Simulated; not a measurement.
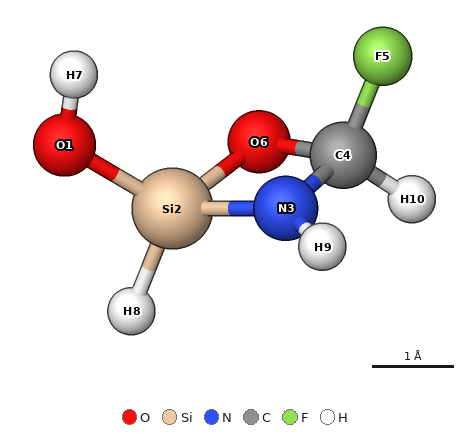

**Figure 1.** The structure as given in the input (ball-and-stick view, seen at a tilt; atoms are numbered from 1 in the order of the input).

**Molecular dynamics of CH₄FNO₂Si (part 1 of 3)**

CH₄FNO₂Si, computed with RKS PBE/6-31G*.

The geometry comes from this level: PBE0-D4/def2-TZVP. Figures and captions count atoms from 1; the log counts them from 0 in places.

### Input
```yaml
crystal:
  periodic: [false, false, false]
  atoms:
    - {symbol: O, position_ang: [-1.056606, -2.011645, -0.016312]}
    - {symbol: Si, position_ang: [0.054529, -0.913008, -0.447910]}
    - {symbol: N, position_ang: [0.682754, 0.174844, 0.715033]}
    - {symbol: C, position_ang: [0.158423, 1.260673, -0.046116]}
    - {symbol: F, position_ang: [-0.750384, 2.008354, 0.656331]}
    - {symbol: O, position_ang: [-0.494626, 0.547514, -1.063966]}
    - {symbol: H, position_ang: [-1.765281, -1.719666, 0.562185]}
    - {symbol: H, position_ang: [0.974159, -1.656994, -1.321353]}
    - {symbol: H, position_ang: [1.393214, 0.286793, 1.412941]}
    - {symbol: H, position_ang: [0.886918, 1.971834, -0.447835]}
basis:
  gaussian: {orbitals: "6-31G*"}
hamiltonian: {xc: {name: PBE}}
md: {timestep: 1 fs, n_steps: 50, ensemble: nve, temperature: 300, initial_velocities: maxwell_boltzmann, seed: 837}
```

Run on 4 threads of Arm Neoverse V2, 23 GiB of memory available, shared host.

Run as:
```bash
dft run in.yaml --threads 4 --pin off --events-out ev --progress --plain --max-ram 10444MiB
```

### What the program printed
```
Functional definition: PBE
  name "PBE"
  cite "Perdew, Burke & Ernzerhof, Phys. Rev. Lett. 77, 3865 (1996) doi:10.1103/PhysRevLett.77.3865"
  parent pbe
  parameter kappa = 0.804
  parameter beta = 0.06672455060314922
  exchange = pbe_x(kappa = kappa, mu = beta*pi^2/3)
  correlation = pbe_c(beta = beta)
1123 factors; their error is unknown
mean field evaluation 1: about -17255.9019 eV, gradient 8.4e1 eV
mean field evaluation 2: about -17227.0052 eV, gradient 1.5e2 eV
mean field evaluation 4: about -17268.0694 eV, gradient 9.7e0 eV
mean field evaluation 8: about -17268.2429 eV, gradient 2.2e-1 eV
mean field evaluation 16: about -17268.1562 eV, gradient 3.3e-4 eV
mean field -17268.15620858 eV, -634.5930358886 hartree, gradient 6.2e-5 eV, S^2 0.000000; 0 other end points of the search recorded, 0 dependent functions left out
the calculation of the forces begins
reference -17268.15623963 eV, -634.5930370297 hartree; 28, 28 occupied and 74, 74 virtual orbitals, 1123 factors
md step     0: t =     0.00 fs  T =   300.0 K  F+E_penalty+E_count = -17268.15620858 eV  E_kin = 0.310224 eV  conserved = -17267.84598458 eV  (28 SCF iters)
these checks for a lower state are left out or cut short: starts, cluster_reference, orbital_swaps, neighbouring_geometries, increment
1123 factors; their error is unknown
mean field -17268.15636413 eV, -634.5930416052 hartree, gradient 2.5e-5 eV, S^2 0.000000; 0 other end points of the search recorded, 0 dependent functions left out
the calculation of the forces begins
reference -17268.15639521 eV, -634.5930427470 hartree; 28, 28 occupied and 74, 74 virtual orbitals, 1123 factors
md step     1: t =     1.00 fs  T =   299.8 K  F+E_penalty+E_count = -17268.15636413 eV  E_kin = 0.310038 eV  conserved = -17267.84632606 eV  (30 SCF iters)
[... from here on the SCF iterations and repeated set-up lines of each step are left out, up to the last step ...]
md step     2: t =     2.00 fs  T =   289.8 K  F+E_penalty+E_count = -17268.14637077 eV  E_kin = 0.299700 eV  conserved = -17267.84667033 eV  (30 SCF iters)
md step     3: t =     3.00 fs  T =   266.9 K  F+E_penalty+E_count = -17268.12204158 eV  E_kin = 0.275961 eV  conserved = -17267.84608016 eV  (30 SCF iters)
md step     4: t =     4.00 fs  T =   238.8 K  F+E_penalty+E_count = -17268.09220426 eV  E_kin = 0.246926 eV  conserved = -17267.84527854 eV  (30 SCF iters)
md step     5: t =     5.00 fs  T =   216.1 K  F+E_penalty+E_count = -17268.06876373 eV  E_kin = 0.223465 eV  conserved = -17267.84529833 eV  (30 SCF iters)
md step     6: t =     6.00 fs  T =   198.8 K  F+E_penalty+E_count = -17268.05155038 eV  E_kin = 0.205580 eV  conserved = -17267.84596993 eV  (30 SCF iters)
md step     7: t =     7.00 fs  T =   178.7 K  F+E_penalty+E_count = -17268.03088322 eV  E_kin = 0.184793 eV  conserved = -17267.84609043 eV  (31 SCF iters)
md step     8: t =     8.00 fs  T =   155.0 K  F+E_penalty+E_count = -17268.00538956 eV  E_kin = 0.160326 eV  conserved = -17267.84506323 eV  (32 SCF iters)
md step     9: t =     9.00 fs  T =   140.9 K  F+E_penalty+E_count = -17267.98991027 eV  E_kin = 0.145670 eV  conserved = -17267.84423988 eV  (31 SCF iters)
md step    10: t =    10.00 fs  T =   146.1 K  F+E_penalty+E_count = -17267.99602483 eV  E_kin = 0.151074 eV  conserved = -17267.84495096 eV  (31 SCF iters)
md step    11: t =    11.00 fs  T =   162.3 K  F+E_penalty+E_count = -17268.01387927 eV  E_kin = 0.167829 eV  conserved = -17267.84605027 eV  (32 SCF iters)
md step    12: t =    12.00 fs  T =   175.5 K  F+E_penalty+E_count = -17268.02761318 eV  E_kin = 0.181517 eV  conserved = -17267.84609650 eV  (32 SCF iters)
md step    13: t =    13.00 fs  T =   184.1 K  F+E_penalty+E_count = -17268.03593905 eV  E_kin = 0.190409 eV  conserved = -17267.84553035 eV  (32 SCF iters)
md step    14: t =    14.00 fs  T =   194.7 K  F+E_penalty+E_count = -17268.04678271 eV  E_kin = 0.201357 eV  conserved = -17267.84542576 eV  (32 SCF iters)
md step    15: t =    15.00 fs  T =   208.4 K  F+E_penalty+E_count = -17268.06151368 eV  E_kin = 0.215550 eV  conserved = -17267.84596402 eV  (32 SCF iters)
md step    16: t =    16.00 fs  T =   218.4 K  F+E_penalty+E_count = -17268.07216183 eV  E_kin = 0.225870 eV  conserved = -17267.84629171 eV  (33 SCF iters)
md step    17: t =    17.00 fs  T =   220.7 K  F+E_penalty+E_count = -17268.07404249 eV  E_kin = 0.228252 eV  conserved = -17267.84579008 eV  (33 SCF iters)
md step    18: t =    18.00 fs  T =   221.0 K  F+E_penalty+E_count = -17268.07401341 eV  E_kin = 0.228550 eV  conserved = -17267.84546296 eV  (31 SCF iters)
md step    19: t =    19.00 fs  T =   222.5 K  F+E_penalty+E_count = -17268.07632422 eV  E_kin = 0.230097 eV  conserved = -17267.84622673 eV  (33 SCF iters)
md step    20: t =    20.00 fs  T =   216.6 K  F+E_penalty+E_count = -17268.07072154 eV  E_kin = 0.223960 eV  conserved = -17267.84676192 eV  (32 SCF iters)
md step    21: t =    21.00 fs  T =   197.2 K  F+E_penalty+E_count = -17268.04999261 eV  E_kin = 0.203940 eV  conserved = -17267.84605216 eV  (32 SCF iters)
md step    22: t =    22.00 fs  T =   173.4 K  F+E_penalty+E_count = -17268.02439062 eV  E_kin = 0.179329 eV  conserved = -17267.84506156 eV  (32 SCF iters)
md step    23: t =    23.00 fs  T =   158.4 K  F+E_penalty+E_count = -17268.00868660 eV  E_kin = 0.163763 eV  conserved = -17267.84492357 eV  (33 SCF iters)
md step    24: t =    24.00 fs  T =   154.3 K  F+E_penalty+E_count = -17268.00517979 eV  E_kin = 0.159563 eV  conserved = -17267.84561729 eV  (33 SCF iters)
md step    25: t =    25.00 fs  T =   152.5 K  F+E_penalty+E_count = -17268.00384846 eV  E_kin = 0.157743 eV  conserved = -17267.84610548 eV  (33 SCF iters)
md step    26: t =    26.00 fs  T =   147.3 K  F+E_penalty+E_count = -17267.99791366 eV  E_kin = 0.152298 eV  conserved = -17267.84561565 eV  (32 SCF iters)
md step    27: t =    27.00 fs  T =   144.2 K  F+E_penalty+E_count = -17267.99423198 eV  E_kin = 0.149066 eV  conserved = -17267.84516646 eV  (33 SCF iters)
md step    28: t =    28.00 fs  T =   147.6 K  F+E_penalty+E_count = -17267.99859156 eV  E_kin = 0.152629 eV  conserved = -17267.84596298 eV  (33 SCF iters)
md step    29: t =    29.00 fs  T =   148.2 K  F+E_penalty+E_count = -17267.99996479 eV  E_kin = 0.153255 eV  conserved = -17267.84671005 eV  (33 SCF iters)
md step    30: t =    30.00 fs  T =   137.5 K  F+E_penalty+E_count = -17267.98815241 eV  E_kin = 0.142211 eV  conserved = -17267.84594109 eV  (33 SCF iters)
md step    31: t =    31.00 fs  T =   125.4 K  F+E_penalty+E_count = -17267.97425665 eV  E_kin = 0.129666 eV  conserved = -17267.84459045 eV  (33 SCF iters)
md step    32: t =    32.00 fs  T =   129.1 K  F+E_penalty+E_count = -17267.97794063 eV  E_kin = 0.133533 eV  conserved = -17267.84440787 eV  (33 SCF iters)
md step    33: t =    33.00 fs  T =   151.1 K  F+E_penalty+E_count = -17268.00186079 eV  E_kin = 0.156198 eV  conserved = -17267.84566233 eV  (33 SCF iters)
md step    34: t =    34.00 fs  T =   174.9 K  F+E_penalty+E_count = -17268.02765223 eV  E_kin = 0.180840 eV  conserved = -17267.84681262 eV  (32 SCF iters)
md step    35: t =    35.00 fs  T =   185.9 K  F+E_penalty+E_count = -17268.03865959 eV  E_kin = 0.192265 eV  conserved = -17267.84639451 eV  (32 SCF iters)
md step    36: t =    36.00 fs  T =   188.9 K  F+E_penalty+E_count = -17268.04058011 eV  E_kin = 0.195306 eV  conserved = -17267.84527416 eV  (33 SCF iters)
md step    37: t =    37.00 fs  T =   197.0 K  F+E_penalty+E_count = -17268.04902027 eV  E_kin = 0.203709 eV  conserved = -17267.84531135 eV  (31 SCF iters)
md step    38: t =    38.00 fs  T =   210.8 K  F+E_penalty+E_count = -17268.06409504 eV  E_kin = 0.218022 eV  conserved = -17267.84607272 eV  (31 SCF iters)
md step    39: t =    39.00 fs  T =   221.9 K  F+E_penalty+E_count = -17268.07556562 eV  E_kin = 0.229420 eV  conserved = -17267.84614577 eV  (32 SCF iters)
md step    40: t =    40.00 fs  T =   228.8 K  F+E_penalty+E_count = -17268.08231892 eV  E_kin = 0.236633 eV  conserved = -17267.84568622 eV  (32 SCF iters)
md step    41: t =    41.00 fs  T =   237.2 K  F+E_penalty+E_count = -17268.09096883 eV  E_kin = 0.245308 eV  conserved = -17267.84566043 eV  (32 SCF iters)
md step    42: t =    42.00 fs  T =   247.0 K  F+E_penalty+E_count = -17268.10175714 eV  E_kin = 0.255409 eV  conserved = -17267.84634766 eV  (32 SCF iters)
md step    43: t =    43.00 fs  T =   248.9 K  F+E_penalty+E_count = -17268.10435854 eV  E_kin = 0.257433 eV  conserved = -17267.84692556 eV  (32 SCF iters)
md step    44: t =    44.00 fs  T =   236.0 K  F+E_penalty+E_count = -17268.09039034 eV  E_kin = 0.244039 eV  conserved = -17267.84635096 eV  (31 SCF iters)
md step    45: t =    45.00 fs  T =   215.5 K  F+E_penalty+E_count = -17268.06799217 eV  E_kin = 0.222821 eV  conserved = -17267.84517099 eV  (31 SCF iters)
md step    46: t =    46.00 fs  T =   201.8 K  F+E_penalty+E_count = -17268.05363807 eV  E_kin = 0.208672 eV  conserved = -17267.84496568 eV  (32 SCF iters)
md step    47: t =    47.00 fs  T =   198.4 K  F+E_penalty+E_count = -17268.05070748 eV  E_kin = 0.205112 eV  conserved = -17267.84559570 eV  (32 SCF iters)
md step    48: t =    48.00 fs  T =   198.3 K  F+E_penalty+E_count = -17268.05091363 eV  E_kin = 0.205073 eV  conserved = -17267.84584016 eV  (32 SCF iters)
md step    49: t =    49.00 fs  T =   198.5 K  F+E_penalty+E_count = -17268.05090746 eV  E_kin = 0.205300 eV  conserved = -17267.84560780 eV  (32 SCF iters)
these checks for a lower state are left out or cut short: starts, cluster_reference, orbital_swaps, neighbouring_geometries, increment
1123 factors; their error is unknown
mean field -17268.05394438 eV, -634.5892777488 hartree, gradient 1.1e-5 eV, S^2 0.000000; 0 other end points of the search recorded, 0 dependent functions left out
the calculation of the forces begins
reference -17268.05397535 eV, -634.5892788868 hartree; 28, 28 occupied and 74, 74 virtual orbitals, 1123 factors
1123 factors; their error is unknown
mean field evaluation 416: about -17255.9252 eV, gradient 8.3e1 eV
mean field -17268.05394438 eV, -634.5892777488 hartree, gradient 3.9e-5 eV, S^2 0.000000; 1 other end points of the search recorded, 0 dependent functions left out
the calculation of the forces begins
reference -17268.05397535 eV, -634.5892788868 hartree; 28, 28 occupied and 74, 74 virtual orbitals, 1123 factors
md step    50: t =    50.00 fs  T =   201.4 K  F+E_penalty+E_count = -17268.05394438 eV  E_kin = 0.208295 eV  conserved = -17267.84564908 eV  (32 SCF iters)
```

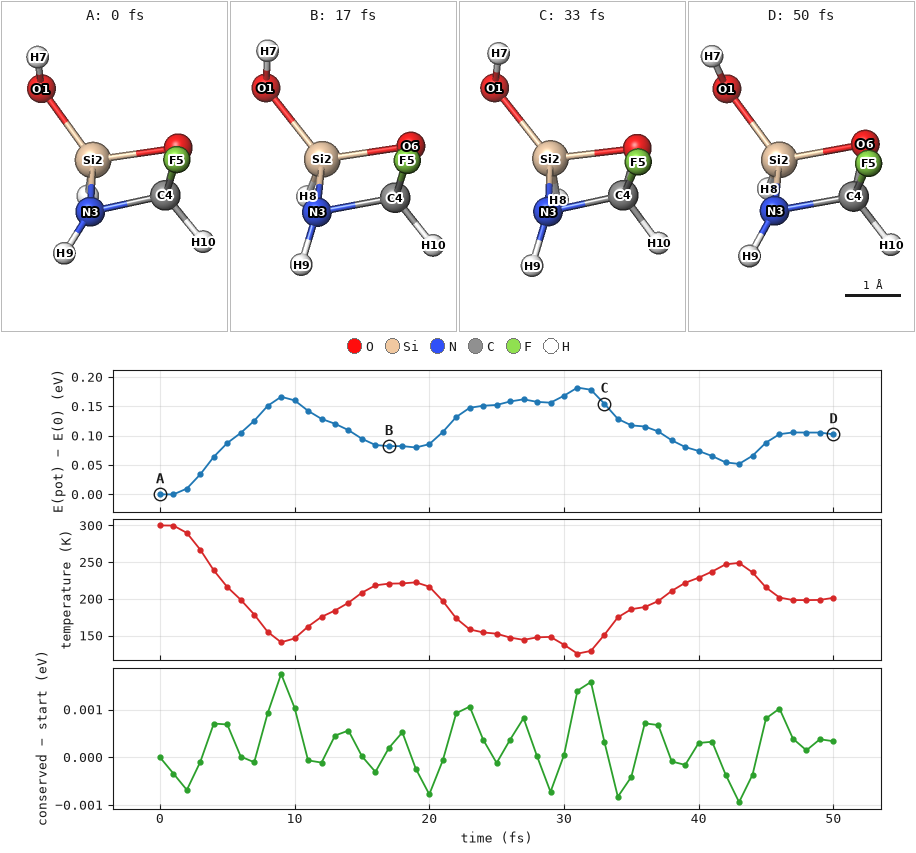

**Figure 2.** Frames of the molecular dynamics (ball-and-stick, seen at a tilt) above the curves, on which the letters mark them. The trajectory kept here has 51 frames over 50 fs. The temperature starts at 300 K, ranges from 125 to 300 K and averages 187 K over the second half. The potential energy ends 0.102 eV above its first value. The conserved quantity stays within 0.0027 eV. After an unweighted best fit of the last frame on the first, the root-mean-square displacement is 0.12 Å, and H7 has moved furthest (0.22 Å).

```
Total energy: -17268.05397535 eV, -634.5892788868 hartree
Atom 0 at    -1.026925    -2.101990    -0.077958 Å, force    -1.040160    -0.501245     0.904027 eV/Å
Atom 1 at     0.052963    -0.929090    -0.444955 Å, force     0.023448     0.090496     0.079925 eV/Å
Atom 2 at     0.662913     0.160784     0.779351 Å, force     0.167122     0.923553    -0.376219 eV/Å
Atom 3 at     0.167463     1.302431    -0.036704 Å, force    -0.077208    -1.092981    -0.075903 eV/Å
Atom 4 at    -0.706362     2.116245     0.638002 Å, force    -0.024639    -0.033609     0.126753 eV/Å
Atom 5 at    -0.566511     0.545663    -1.053989 Å, force     0.867530     0.467524     0.520828 eV/Å
Atom 6 at    -1.722197    -1.977347     0.618010 Å, force     0.513600     0.169868    -0.534489 eV/Å
Atom 7 at     0.877271    -1.825839    -1.311013 Å, force     0.342842     0.536069    -0.099586 eV/Å
Atom 8 at     1.442842     0.284101     1.451820 Å, force    -0.548828    -0.170331    -0.593903 eV/Å
Atom 9 at     0.942890     1.976801    -0.475584 Å, force    -0.223708    -0.389343     0.048567 eV/Å
Dipole moment:     0.358068    -0.081203     0.360275 e Å
```

### Trajectory as extended XYZ (Å, eV, eV/Å), 45 of the 51 frames kept, from step=0 to step=50
```
10
Properties=species:S:1:pos:R:3:forces:R:3 step=0 time_fs=0.0 energy=-17268.15621 temperature=300.0
O    -1.0566   -2.0116   -0.0163   -0.1229  -1.1136  -0.2554
Si    0.0545   -0.9130   -0.4479    0.5386  -0.2834  -0.1574
N     0.6828    0.1748    0.7150    0.1827  -0.0794   0.3651
C     0.1584    1.2607   -0.0461    0.1795   0.2244   0.1509
F    -0.7504    2.0084    0.6563   -0.4716   0.4356   0.3734
O    -0.4946    0.5475   -1.0640   -0.6425   0.4419  -1.0441
H    -1.7653   -1.7197    0.5622   -0.5661   0.2977   0.4879
H     0.9742   -1.6570   -1.3214    0.1642  -0.2006  -0.1759
H     1.3932    0.2868    1.4129    0.4278   0.0554   0.4398
H     0.8869    1.9718   -0.4478    0.3101   0.2222  -0.1843
10
Properties=species:S:1:pos:R:3:forces:R:3 step=1 time_fs=1.0 energy=-17268.15636 temperature=299.8
O    -1.0535   -2.0156   -0.0164   -0.1455  -1.0306  -0.2348
Si    0.0539   -0.9102   -0.4488    0.2936  -0.3938   0.0507
N     0.6802    0.1765    0.7174    0.4375  -0.2323   0.5930
C     0.1620    1.2574   -0.0474    0.2317   0.6167   0.1721
F    -0.7515    2.0098    0.6567   -0.2690   0.3687   0.2297
O    -0.4962    0.5509   -1.0639   -0.6257   0.3265  -1.0716
H    -1.7754   -1.7369    0.5528   -0.5486   0.3015   0.4657
H     0.9544   -1.6936   -1.2899    0.3521  -0.1974  -0.3485
H     1.4156    0.2700    1.4031    0.1735   0.0950   0.1789
H     0.9019    1.9621   -0.4599    0.1004   0.1457  -0.0353
10
Properties=species:S:1:pos:R:3:forces:R:3 step=2 time_fs=2.0 energy=-17268.14637 temperature=289.8
O    -1.0505   -2.0202   -0.0167   -0.4774  -0.8396   0.0188
Si    0.0533   -0.9075   -0.4497    0.1152  -0.5431   0.1854
N     0.6779    0.1781    0.7202    0.7690  -0.3656   0.8632
C     0.1659    1.2546   -0.0486    0.3003   0.9949   0.1614
F    -0.7528    2.0114    0.6572   -0.0694   0.3000   0.0902
O    -0.4981    0.5544   -1.0644   -0.5840   0.2122  -1.0635
H    -1.7908   -1.7512    0.5479   -0.2137   0.1998   0.2048
H     0.9380   -1.7320   -1.2619    0.4629  -0.1384  -0.4438
H     1.4396    0.2541    1.3949   -0.1725   0.1313  -0.1427
H     0.9178    1.9538   -0.4723   -0.1303   0.0483   0.1262
10
Properties=species:S:1:pos:R:3:forces:R:3 step=3 time_fs=3.0 energy=-17268.12204 temperature=266.9
O    -1.0478   -2.0253   -0.0169   -0.9133  -0.6186   0.3354
Si    0.0527   -0.9050   -0.4505    0.0206  -0.7437   0.2398
N     0.6762    0.1794    0.7236    1.0135  -0.4831   1.0203
C     0.1699    1.2526   -0.0496    0.3272   1.2837   0.1531
F    -0.7540    2.0132    0.6577    0.1188   0.2332  -0.0384
O    -0.5003    0.5581   -1.0656   -0.5160   0.1026  -1.0189
H    -1.8082   -1.7637    0.5449    0.2355   0.0741  -0.1243
H     0.9261   -1.7718   -1.2380    0.4824  -0.0056  -0.4535
H     1.4619    0.2394    1.3854   -0.4487   0.1765  -0.3768
H     0.9325    1.9460   -0.4835   -0.3198  -0.0192   0.2633
```

Time and hardware: the run behind this (10 atoms in its input) needed 47 s on 4 threads of Arm Neoverse V2. The machine was shared with other jobs. The program was a development build.
